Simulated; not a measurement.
# Effective band structure of CdAu

CdAu, orthorhombic, space group Pmma (No. 51); a = 4.764 Å, b = 3.154 Å and c = 4.864 Å. The primitive cell is twice as large as that of a simpler lattice with two atoms a cell, if the elements that take turns on its sites are counted as one. The map shows how much of each wave vector k of the small cell the states hold. For this picture levels are drawn 200 meV wide (full width at half height); dark means much weight. Calculated with the r²SCAN functional (a plane-wave cutoff of 500 eV and 8 × 10 × 8 k-points). Zero is the Fermi level. Labels are those of the small cell's zone, taken as ideal.

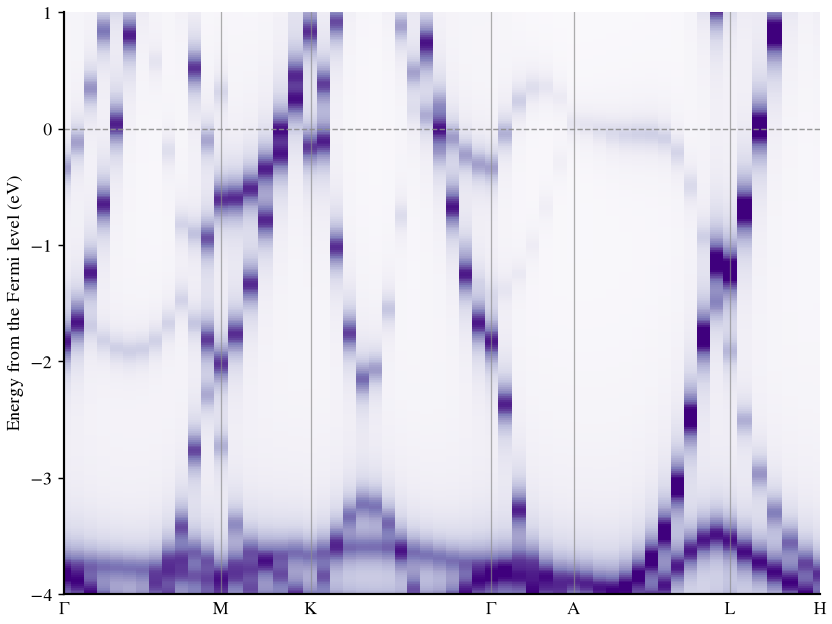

Levels that hold at least 0.8 of a state, those at one energy counted together, carry 50 % of the filled weight down to −4.0 eV, fragments under one half 27 %. Parts of the simple lattice's bands survive, others are split by the order. Deeper bands aren't counted, and may be mixed less or more.

Spin–orbit coupling is left out; it splits the Au 5d level in two, over 1 eV apart.

Cost of the run (SCF, states at listed k-points, bands and DOS, r2SCAN, CdAu, 4 atoms, k-mesh 8×10×8, cutoff 500 eV, dense mesh 10×16×10): 18 s of wall time on 4 threads of Intel Xeon Platinum 8559C (Emerald Rapids), shared host.
